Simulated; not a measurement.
# Sr2GaSi(001) (Amm2 bulk, slab 10 Å thick): what a tunnelling microscope would see

The task: relax Sr2GaSi(001) (Amm2 bulk, slab 10 Å thick) and compute the vacuum tail of its states by energy, as an STM tip samples it.

Method: DFT PBE, scalar-relativistic, plane waves, PAW.

**1. The structure to begin with**

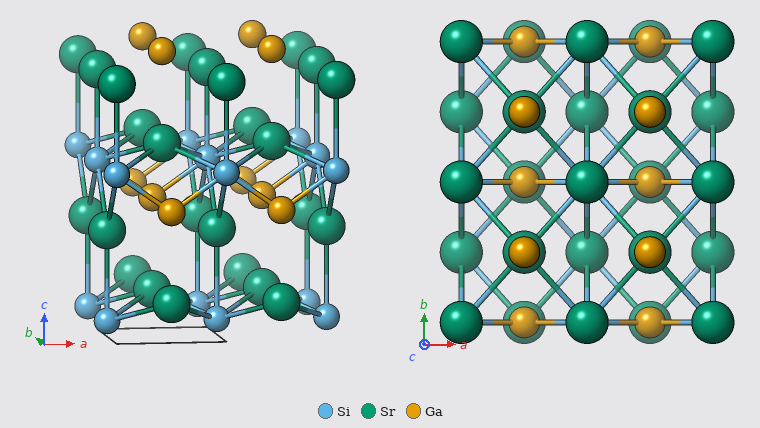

The starting structure, seen from the side (left, normal up) and from above (right) (silicon blue, strontium teal, gallium amber; 2×2 surface cells, with atoms on the cell's edges repeated; the outline under the slab is one cell, and the vacuum is left out).

Structure file:

```cif
data_structure
_symmetry_space_group_name_H-M 'P 1'
_symmetry_Int_Tables_number 1
_cell_length_a 4.2309
_cell_length_b 4.7228
_cell_length_c 30.3078
_cell_angle_alpha 90.000
_cell_angle_beta 90.000
_cell_angle_gamma 90.000
_cell_volume 605.60
loop_
_atom_site_label
_atom_site_type_symbol
_atom_site_fract_x
_atom_site_fract_y
_atom_site_fract_z
_atom_site_occupancy
Si1 Si 0.00000 0.50000 0.32995 1
Sr1 Sr 0.50000 0.00000 0.35936 1
Sr2 Sr 0.00000 0.50000 0.44471 1
Ga1 Ga 0.50000 0.00000 0.47566 1
Si2 Si 0.00000 0.00000 0.52434 1
Sr3 Sr 0.50000 0.50000 0.55374 1
Sr4 Sr 0.00000 0.00000 0.63910 1
Ga2 Ga 0.50000 0.50000 0.67005 1
```

Slab cut from the bulk at the bulk's listed lattice constants, lower half held.

**2. Relaxing the atoms**

Contents of input.yaml:

```yaml
crystal:
  lattice:
    - [4.23086905, 0.0, 0.0]
    - [0.0, 4.72282554, 0.0]
    - [0.0, 0.0, 30.3077832016]
  atoms:
    - { symbol: Si, position: [0.0, 0.5, 0.3299482491] }
    - { symbol: Sr, position: [0.5, 0.0, 0.3593573486] }
    - { symbol: Sr, position: [0.0, 0.5, 0.4447089135] }
    - { symbol: Ga, position: [0.5, 0.0, 0.4756645567] }
    - { symbol: Si, position: [0.0, 0.0, 0.5243354433] }
    - { symbol: Sr, position: [0.5, 0.5, 0.5537445429] }
    - { symbol: Sr, position: [0.0, 0.0, 0.6390961077] }
    - { symbol: Ga, position: [0.5, 0.5, 0.6700517509] }
basis:
  ecutwfc: 420.0
  fft_grid_basis: typed
kpoints:
  mp_grid: { grid: [6, 6, 1] }
hamiltonian:
  xc: pbe
scf:
  occupations: { method: gaussian, width: 0.1 }
output:
  forces: true
  eigenvalues: true
efield:
  axis: 3
  dipole_correction: true
  ramp_width: 0.04
relax:
  adjacent_minimum: "off"
  f_tol: 0.04
  max_steps: 40
  constraints: [{ sites: [0, 1, 2, 3] }]
```

Launch:

```sh
$ dft run input.yaml --threads 1 --pin off --max-ram 2211MiB --backend cpu --events-out ev --progress --plain --runs-dir out
```

Log:

```text
Warning: RAYON_NUM_THREADS=1 ignored (pool sized by the plan → 1); use --threads N
Engine: dft, aarch64-unknown-linux-gnu
Pseudopotentials: kind: paw
Pseudopotential: Si, paw, valence charge 4, recommended cutoff 420 eV (normal), Si.paw
Pseudopotential: Sr, paw, valence charge 10, recommended cutoff 420 eV (normal), Sr.paw
Pseudopotential: Ga, paw, valence charge 13, recommended cutoff 420 eV (normal), Ga.paw
Functional definition: PBE
  parameter kappa = 0.804
  parameter beta = 0.06672455060314922
  exchange = pbe_x(kappa = kappa, mu = beta*pi^2/3)
  correlation = pbe_c(beta = beta)
Crystal: 8 atoms, lattice volume = 605.600 Å³
Basis set: ecut = 420 eV, 11833 PW (Γ), exchange–correlation on 60×64×432 points (8 copies of the dense FFT grid, shifted against one another)
Bands: 45, of which v1, the nominal top of the filled ones, is band 37 counted from 1 (36 counted from 0)
Symmetry: 4 space group operations
Space group: Pmm2 (ITA 25), of the structure as read, at distance tolerance 8.5e-5 Å
k-points: 16 of 36
Non-local potential: Si, projectors of the file, l = 0: 2, l = 1: 2, l = 2: 2
Non-local potential: Sr, projectors of the file, l = 0: 3, l = 1: 2, l = 2: 2
Non-local potential: Ga, projectors of the file, l = 0: 2, l = 1: 2, l = 2: 3, l = 3: 1
PAW form: soft (Blöchl's): semilocal exchange-correlation on the pseudo side does not see the compensation charge
PAW one-centre angular grid: Si, 110 points (default); XC on 64 Gauss nodes
PAW one-centre angular grid: Sr, 110 points (default); XC on 64 Gauss nodes
PAW one-centre angular grid: Ga, 590 points (default); XC on 64 Gauss nodes
Initial density: superposition of atomic densities (neutral atoms: chi_scale 0, normalization atom), corrected by the library's trained network
Initial wavefunctions: pseudopotential atomic-orbital guess
Functional: x = pbe(κ = 0.804, μ = 0.2195149727645171), c = pbe(β = 0.06672455060314922)
SCF iter   1: F=—  HF=-23014.671121 eV  |F-HF|=—  |Δ(HF+E_count)|=         —  Δρ=3.30e-3  dr2=2.26e0  ethr=1.77e-3  p=0.059 e·Å  D=1.78e-2 V/Å  ΔV_dip=-0.54 eV  dr2_dipole=9.36e-1  V_vac-E_F(+/−)=4.06/4.60 eV  ⟨swp⟩=15.6  Hψ=4620  notcnv=0
efield: sawtooth ramp at fractional position 0.9800 (placed from the atoms, in the widest stretch of the axis that holds none; the zero of the levels goes with the place), width 0.0400; the density the first Hamiltonian is built on has a dipole p = 0.059 e·Å; the dipole correction subtracts the counter field D = 1.78e-2 V/Å, which shifts the + side's vacuum level by -0.54 eV against the − side's; the planar-averaged density in the ramp window peaks in size at 3.7e-6 e/Å³
preconditioner: auto → LDOS  [metal: Δε(μ)=0.007 eV  Ē_g=13.086 eV  σ=0.100 eV  W_gap=0.04  n_scr=66 (ndim 8)  ℏωp=12.3 eV  f_vac=0.538  D(μ)=10.17/eV (n_scr^D=56)  β→1.0]
SCF iter   2: F=—  HF=-23014.613012 eV  |F-HF|=—  |Δ(HF+E_count)|=   5.81e-2  Δρ=1.15e-3  dr2=3.11e-2  ethr=1.77e-3  p=0.084 e·Å  D=2.50e-2 V/Å  ΔV_dip=-0.76 eV  dr2_dipole=7.52e-4  V_vac-E_F(+/−)=4.09/4.85 eV  ⟨swp⟩=1.9  Hψ=873  notcnv=0  defer=7
SCF iter   3: F=—  HF=-23014.615978 eV  |F-HF|=—  |Δ(HF+E_count)|=   2.97e-3  Δρ=6.11e-4  dr2=1.11e-2  ethr=4.20e-5  p=0.082 e·Å  D=2.46e-2 V/Å  ΔV_dip=-0.75 eV  dr2_dipole=4.56e-4  V_vac-E_F(+/−)=4.14/4.88 eV  ⟨swp⟩=2.0  Hψ=1052  notcnv=0  defer=24
SCF iter   4: F=—  HF=-23014.615724 eV  |F-HF|=—  |Δ(HF+E_count)|=   2.54e-4  Δρ=4.18e-4  dr2=3.25e-3  ethr=1.50e-5  p=0.082 e·Å  D=2.44e-2 V/Å  ΔV_dip=-0.74 eV  dr2_dipole=2.35e-4  V_vac-E_F(+/−)=4.16/4.90 eV  ⟨swp⟩=2.0  Hψ=994  notcnv=0  defer=23
SCF iter   5: F=—  HF=-23014.615344 eV  |F-HF|=—  |Δ(HF+E_count)|=   3.80e-4  Δρ=1.96e-4  dr2=5.57e-4  ethr=4.40e-6  p=0.081 e·Å  D=2.41e-2 V/Å  ΔV_dip=-0.73 eV  dr2_dipole=1.13e-7  V_vac-E_F(+/−)=4.18/4.91 eV  ⟨swp⟩=2.0  Hψ=893  notcnv=0  defer=19
SCF iter   6: F=—  HF=-23014.615312 eV  |F-HF|=—  |Δ(HF+E_count)|=   3.28e-5  Δρ=6.63e-5  dr2=9.78e-5  ethr=7.52e-7  p=0.079 e·Å  D=2.37e-2 V/Å  ΔV_dip=-0.72 eV  dr2_dipole=3.70e-6  V_vac-E_F(+/−)=4.20/4.91 eV  ⟨swp⟩=2.0  Hψ=943  notcnv=0  defer=19
SCF iter   7: F=-23014.615319 eV  HF=-23014.615327 eV  |F-HF|=7.79e-6  |Δ(HF+E_count)|=   1.55e-5  Δρ=3.25e-5  dr2=1.08e-5  ethr=5.41e-8  p=0.079 e·Å  D=2.35e-2 V/Å  ΔV_dip=-0.71 eV  dr2_dipole=2.47e-6  V_vac-E_F(+/−)=4.20/4.92 eV  ⟨swp⟩=15.4  Hψ=4212  notcnv=0
SCF 1 converged in 7 iterations: F = -23014.615319 eV  dr2 = 1.08e-5
relax step   1: F+E_penalty+E_count = -23014.61531927 eV  Δ(F+E_penalty+E_count) = +0.000e0 eV  max|allowed force component| = 1.064e-1 eV/Å  Δτ_max = 0.0000 Å  (7 SCF iters, dr2 threshold 4.00e-5 eV, accepted)
Initial density: handed on by an earlier stage of this run
Initial wavefunctions: those handed on with the density
iter 1 solved again at ethr=9.19e-5 eV; its pass at ethr=3.10e-3 eV (dr2=6.80e-2 eV) is discarded
SCF iter   1: F=—  HF=-23014.623747 eV  |F-HF|=—  |Δ(HF+E_count)|=         —  Δρ=9.47e-4  dr2=1.40e-1  ethr=9.19e-5  p=0.079 e·Å  D=2.35e-2 V/Å  ΔV_dip=-0.71 eV  dr2_dipole=6.58e-2  V_vac-E_F(+/−)=4.21/4.92 eV  ⟨swp⟩=2.0  Hψ=2288  notcnv=0  defer=28
efield: sawtooth ramp at fractional position 0.9800 (handed on by an earlier solve), width 0.0400; the density the first Hamiltonian is built on has a dipole p = 0.079 e·Å; the dipole correction subtracts the counter field D = 2.35e-2 V/Å, which shifts the + side's vacuum level by -0.71 eV against the − side's; the planar-averaged density in the ramp window peaks in size at 3.6e-6 e/Å³
eigensolver tolerance schedule calibrated: the retry pair's looser diagonalisation under-reported the residual by θ = 0.52 (0.34/decade); ethr = c·dr2/N_el runs at the constant in force after the calibration composes with the one it found (an armed cap, an earlier calibration), c = 8.8e-3
preconditioner: auto → LDOS  [metal: Δε(μ)=0.013 eV  Ē_g=13.098 eV  σ=0.100 eV  W_gap=0.07  n_scr=66 (ndim 8)  ℏωp=12.3 eV  f_vac=0.534  D(μ)=10.51/eV (n_scr^D=56)  β→1.0]
SCF iter   2: F=—  HF=-23014.621564 eV  |F-HF|=—  |Δ(HF+E_count)|=   2.18e-3  Δρ=2.38e-4  dr2=1.97e-3  ethr=1.67e-5  p=0.076 e·Å  D=2.28e-2 V/Å  ΔV_dip=-0.69 eV  dr2_dipole=7.58e-4  V_vac-E_F(+/−)=4.22/4.91 eV  ⟨swp⟩=2.0  Hψ=786  notcnv=0  defer=28
SCF iter   3: F=—  HF=-23014.621793 eV  |F-HF|=—  |Δ(HF+E_count)|=   2.29e-4  Δρ=1.57e-4  dr2=3.49e-4  ethr=2.33e-7  p=0.077 e·Å  D=2.30e-2 V/Å  ΔV_dip=-0.70 eV  dr2_dipole=1.11e-6  V_vac-E_F(+/−)=4.21/4.91 eV  ⟨swp⟩=2.9  Hψ=1370  notcnv=0  defer=28
SCF iter   4: F=—  HF=-23014.621965 eV  |F-HF|=—  |Δ(HF+E_count)|=   1.72e-4  Δρ=1.19e-4  dr2=1.85e-4  ethr=4.13e-8  p=0.077 e·Å  D=2.31e-2 V/Å  ΔV_dip=-0.70 eV  dr2_dipole=3.89e-8  V_vac-E_F(+/−)=4.21/4.91 eV  ⟨swp⟩=2.7  Hψ=1319  notcnv=0  defer=28
SCF iter   5: F=—  HF=-23014.621937 eV  |F-HF|=—  |Δ(HF+E_count)|=   2.84e-5  Δρ=5.10e-5  dr2=4.56e-5  ethr=2.20e-8  p=0.078 e·Å  D=2.32e-2 V/Å  ΔV_dip=-0.70 eV  dr2_dipole=3.61e-7  V_vac-E_F(+/−)=4.21/4.91 eV  ⟨swp⟩=2.2  Hψ=1129  notcnv=0  defer=28
SCF iter   6: F=—  HF=-23014.621927 eV  |F-HF|=—  |Δ(HF+E_count)|=   9.47e-6  Δρ=1.86e-5  dr2=6.67e-6  ethr=5.40e-9  p=0.078 e·Å  D=2.32e-2 V/Å  ΔV_dip=-0.70 eV  dr2_dipole=3.32e-7  V_vac-E_F(+/−)=4.21/4.91 eV  ⟨swp⟩=2.7  Hψ=1293  notcnv=0  defer=28
SCF iter   7: F=—  HF=-23014.621929 eV  |F-HF|=—  |Δ(HF+E_count)|=   2.13e-6  Δρ=5.41e-6  dr2=6.42e-7  ethr=7.90e-10  p=0.078 e·Å  D=2.33e-2 V/Å  ΔV_dip=-0.71 eV  dr2_dipole=1.87e-7  V_vac-E_F(+/−)=4.20/4.91 eV  ⟨swp⟩=2.8  Hψ=1327  notcnv=0  defer=28
SCF iter   8: F=-23014.621929 eV  HF=-23014.621929 eV  |F-HF|=9.27e-8  |Δ(HF+E_count)|=   1.54e-7  Δρ=1.43e-6  dr2=8.18e-8  ethr=1.19e-11  p=0.078 e·Å  D=2.33e-2 V/Å  ΔV_dip=-0.71 eV  dr2_dipole=4.63e-8  V_vac-E_F(+/−)=4.20/4.91 eV  ⟨swp⟩=17.0  Hψ=4156  notcnv=0
SCF 2 converged in 8 iterations: F = -23014.621929 eV  dr2 = 8.18e-8
relax step   2: F+E_penalty+E_count = -23014.62192927 eV  Δ(F+E_penalty+E_count) = -6.610e-3 eV  max|allowed force component| = 4.899e-2 eV/Å  Δτ_max = 0.0678 Å  (8 SCF iters, accepted)
SCF iter   1: F=—  HF=-23014.622791 eV  |F-HF|=—  |Δ(HF+E_count)|=         —  Δρ=3.27e-4  dr2=1.59e-2  ethr=1.53e-4  p=0.078 e·Å  D=2.33e-2 V/Å  ΔV_dip=-0.71 eV  dr2_dipole=8.33e-3  V_vac-E_F(+/−)=4.21/4.91 eV  ⟨swp⟩=3.0  Hψ=1242  notcnv=0  defer=29
efield: sawtooth ramp at fractional position 0.9800 (handed on by an earlier solve), width 0.0400; the density the first Hamiltonian is built on has a dipole p = 0.078 e·Å; the dipole correction subtracts the counter field D = 2.33e-2 V/Å, which shifts the + side's vacuum level by -0.71 eV against the − side's; the planar-averaged density in the ramp window peaks in size at 3.3e-6 e/Å³
preconditioner: auto → LDOS  [metal: Δε(μ)=0.009 eV  Ē_g=13.095 eV  σ=0.100 eV  W_gap=0.05  n_scr=66 (ndim 8)  ℏωp=12.3 eV  f_vac=0.535  D(μ)=10.68/eV (n_scr^D=56)  β→1.0]
SCF iter   2: F=—  HF=-23014.622774 eV  |F-HF|=—  |Δ(HF+E_count)|=   1.72e-5  Δρ=1.01e-4  dr2=9.70e-4  ethr=2.15e-5  p=0.077 e·Å  D=2.31e-2 V/Å  ΔV_dip=-0.70 eV  dr2_dipole=4.01e-4  V_vac-E_F(+/−)=4.21/4.91 eV  ⟨swp⟩=1.1  Hψ=850  notcnv=0  defer=28
SCF iter   3: F=—  HF=-23014.622845 eV  |F-HF|=—  |Δ(HF+E_count)|=   7.10e-5  Δρ=5.64e-5  dr2=6.02e-5  ethr=1.31e-6  p=0.077 e·Å  D=2.31e-2 V/Å  ΔV_dip=-0.70 eV  dr2_dipole=2.52e-6  V_vac-E_F(+/−)=4.21/4.91 eV  ⟨swp⟩=2.0  Hψ=838  notcnv=0  defer=28
SCF iter   4: F=—  HF=-23014.623018 eV  |F-HF|=—  |Δ(HF+E_count)|=   1.73e-4  Δρ=2.96e-5  dr2=2.17e-5  ethr=8.14e-8  p=0.078 e·Å  D=2.32e-2 V/Å  ΔV_dip=-0.70 eV  dr2_dipole=4.28e-6  V_vac-E_F(+/−)=4.21/4.91 eV  ⟨swp⟩=2.1  Hψ=1200  notcnv=0  defer=28
SCF iter   5: F=—  HF=-23014.623017 eV  |F-HF|=—  |Δ(HF+E_count)|=   1.48e-6  Δρ=1.78e-5  dr2=3.41e-6  ethr=2.93e-8  p=0.078 e·Å  D=2.32e-2 V/Å  ΔV_dip=-0.70 eV  dr2_dipole=7.07e-7  V_vac-E_F(+/−)=4.20/4.91 eV  ⟨swp⟩=2.0  Hψ=1002  notcnv=0  defer=28
SCF iter   6: F=—  HF=-23014.623017 eV  |F-HF|=—  |Δ(HF+E_count)|=   1.48e-7  Δρ=6.72e-6  dr2=7.44e-7  ethr=4.61e-9  p=0.078 e·Å  D=2.33e-2 V/Å  ΔV_dip=-0.71 eV  dr2_dipole=9.27e-9  V_vac-E_F(+/−)=4.20/4.91 eV  ⟨swp⟩=2.0  Hψ=1036  notcnv=0  defer=28
SCF iter   7: F=-23014.623017 eV  HF=-23014.623017 eV  |F-HF|=1.39e-8  |Δ(HF+E_count)|=   2.53e-7  Δρ=2.12e-6  dr2=9.54e-8  ethr=1.35e-10  p=0.078 e·Å  D=2.33e-2 V/Å  ΔV_dip=-0.71 eV  dr2_dipole=1.61e-8  V_vac-E_F(+/−)=4.20/4.91 eV  ⟨swp⟩=13.6  Hψ=4108  notcnv=0
SCF 3 converged in 7 iterations: F = -23014.623017 eV  dr2 = 9.54e-8
relax step   3: F+E_penalty+E_count = -23014.62301713 eV  Δ(F+E_penalty+E_count) = -1.088e-3 eV  max|allowed force component| = 3.147e-2 eV/Å  Δτ_max = 0.0257 Å  (7 SCF iters, accepted)
SCF converged after 7 iterations
Free energy (F): -23014.623017 eV
Harris-Foulkes:  -23014.623017 eV  (|F-HF|=1.39e-8)
Internal energy: -23014.569971 eV  (E = F + TS)
E sigma→0 (E₀):  -23014.596494 eV
Entropy (-TS):   -0.053047 eV (-6.631 meV/atom)
Fermi energy:    0.112155 eV
Dipole field:    D = 0.023224 V/Å  (p = 0.077725 e·Å, saw-weighted, corrected)
Work function:   Φ+ = 4.2036 eV   Φ− = 4.9075 eV
Levels:          The Fermi level and band energies are counted from a zero that moves with the ramp; work functions are not
--- Per-component energies (eV) ---
  E_band       = -1044.398478
  E_kinetic    = 1280.168659
  E_local      = -53366.209061  (includes V_loc(G=0)·N_el)
  E_nonlocal   = 1702.779466
  E_hartree    = 25581.992759
  E_xc         = -935.842906
  E_vxc        = -848.935966  (∫ρ·V_xc dr)
  E_paw        = -15772.657981  (= ΣΔE_a)
  E_vpaw       = -975.240846  (= ΣTr[D̂ρ^β])
  E_aug_tail   = -0.000214  (compensation charges beyond the density's cutoff)
  E_efield     = 0.000903  (sawtooth field / dipole correction)
  E_vefield    = -0.943732  (∫n·V_field dr)
  E_ewald      = 18495.198405
  E_smearing   = -0.053047  (= −TS)
  E_closure    = 0.000000  (closes the sum)
  Σ components = -23014.623017   (vs F -23014.623017, Δ=0.00e0)
--- Forces (eV/Å), atoms counted from 1 ---
  atom   1  Si     0.00000000     0.00000000     0.67534502
  atom   2  Sr     0.00000000     0.00000000    -0.70674408
  atom   3  Sr     0.00000000     0.00000000    -0.17307224
  atom   4  Ga     0.00000000     0.00000000     0.22657481
  atom   5  Si     0.00000000     0.00000000    -0.03147136
  atom   6  Sr     0.00000000     0.00000000     0.00697597
  atom   7  Sr     0.00000000     0.00000000     0.01635552
  atom   8  Ga     0.00000000     0.00000000    -0.01393712
  max |Σ_I F_I| component: 2.65e-5 eV/Å
--- Band table (eV; the first three rows and the last of 16) ---
  k-point 0: bands = ["-35.6413", "-35.2633", "-35.2368", "-35.1896", "-17.6891", "-17.6461", "-17.6178", "-17.4107", "-17.3132", "-17.2901", "-17.2709", "-17.2642", "-17.2143", "-17.1871", "-17.1665", "-17.1188", "-14.5621", "-14.5537", "-14.5503", "-14.5491", "-14.5418", "-14.1192", "-14.0942", "-14.0815", "-14.0802", "-14.0624", "-8.1998", "-6.4966", "-5.9264", "-4.3809", "-1.1539", "-0.8275", "-0.6110", "-0.5258", "-0.1000", "0.5266", "0.7712", "0.8286", "1.4710", "1.5093", "1.6674", "1.9405", "2.3227", "2.4619", "2.5324"]
  k-point 1: bands = ["-35.6409", "-35.2630", "-35.2361", "-35.1896", "-17.6882", "-17.6625", "-17.6173", "-17.4070", "-17.3412", "-17.2872", "-17.2753", "-17.2627", "-17.2129", "-17.2013", "-17.1614", "-17.1197", "-14.5617", "-14.5524", "-14.5511", "-14.5482", "-14.5407", "-14.1181", "-14.0921", "-14.0817", "-14.0812", "-14.0616", "-8.1033", "-6.3837", "-5.7809", "-4.2284", "-1.7918", "-0.7829", "-0.5979", "-0.5959", "-0.1055", "0.0068", "0.2527", "0.7221", "1.2929", "1.4094", "1.5350", "2.1242", "2.3830", "2.5869", "2.8391"]
  k-point 2: bands = ["-35.6402", "-35.2623", "-35.2346", "-35.1898", "-17.6936", "-17.6874", "-17.6163", "-17.4019", "-17.3799", "-17.3102", "-17.2751", "-17.2597", "-17.2191", "-17.2098", "-17.1571", "-17.1218", "-14.5608", "-14.5529", "-14.5511", "-14.5452", "-14.5385", "-14.1158", "-14.0878", "-14.0827", "-14.0823", "-14.0603", "-7.8970", "-6.1325", "-5.4382", "-3.8619", "-2.5451", "-1.3903", "-1.1378", "-0.7329", "-0.6044", "-0.0657", "0.0274", "0.3016", "0.9480", "1.6049", "1.6559", "1.8606", "2.4611", "2.6011", "2.9593"]
  k-point 15: bands = ["-35.6341", "-35.2547", "-35.2297", "-35.1843", "-17.7469", "-17.6795", "-17.6632", "-17.4238", "-17.3735", "-17.3565", "-17.3084", "-17.3083", "-17.2479", "-17.2205", "-17.2178", "-17.1920", "-14.5596", "-14.5536", "-14.5511", "-14.5505", "-14.5284", "-14.0999", "-14.0957", "-14.0954", "-14.0795", "-14.0506", "-6.5563", "-5.8260", "-5.7220", "-5.0192", "-1.5090", "-1.1818", "-1.1703", "-0.7165", "-0.6677", "-0.3087", "-0.2958", "-0.0546", "0.3720", "0.9561", "1.0882", "1.2527", "1.3182", "1.4594", "3.0584"]
--- Relaxed structure (3 steps of the walk, 3 accepted, 0 SCFs on fresh bases) ---
  F+E_penalty+E_count = -23014.62301713 eV   max|allowed force component| = 3.147e-2 eV/Å
  atoms:
    - { symbol: Si, position: [0.0, 0.49999999999999994, 0.3299482490999999] }
    - { symbol: Sr, position: [0.49999999999999994, 0.0, 0.35935734859999996] }
    - { symbol: Sr, position: [0.0, 0.49999999999999994, 0.4447089134999999] }
    - { symbol: Ga, position: [0.49999999999999994, 0.0, 0.47566455669999996] }
    - { symbol: Si, position: [0.0, 0.0, 0.5252369593672326] }
    - { symbol: Sr, position: [0.49999999999999994, 0.49999999999999994, 0.5555458747911874] }
    - { symbol: Sr, position: [0.0, 0.0, 0.6421790448835412] }
    - { symbol: Ga, position: [0.49999999999999994, 0.49999999999999994, 0.6708505586788865] }
```

Run time: 2.4 min. Hardware: 1 thread of Arm Neoverse V1, shared host; peak memory 0.77 GiB.

Relaxation path:

| step | energy from step 1 (eV/cell) | largest force component (eV/Å) |
| --- | --- | --- |
| 1 | 0.0000 | 0.1064 |
| 2 | -0.0066 | 0.0490 |
| 3 | -0.0077 | 0.0315 |

Step 1 is the start.

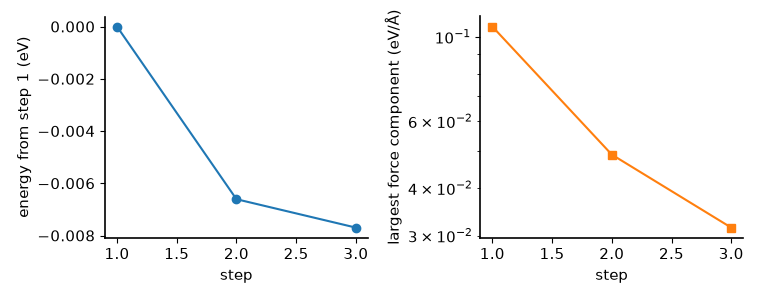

Energy and largest force along the relaxation.

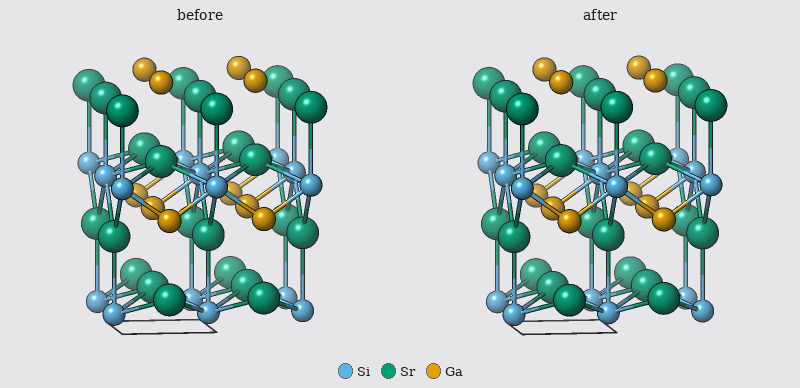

Before and after, at one scale.

A dipole layer in the vacuum cancels the field that periodic copies would set up if the slab's two faces differ.

Atoms 1, 2, 3, 4 (counted from 1; the input counts from 0) are held at their places.

From the log: work function 4.20 eV (top face), 4.91 eV (bottom face); dipole along +c 0.078 e·Å per cell.

(Part 1 of 2 ends here.)
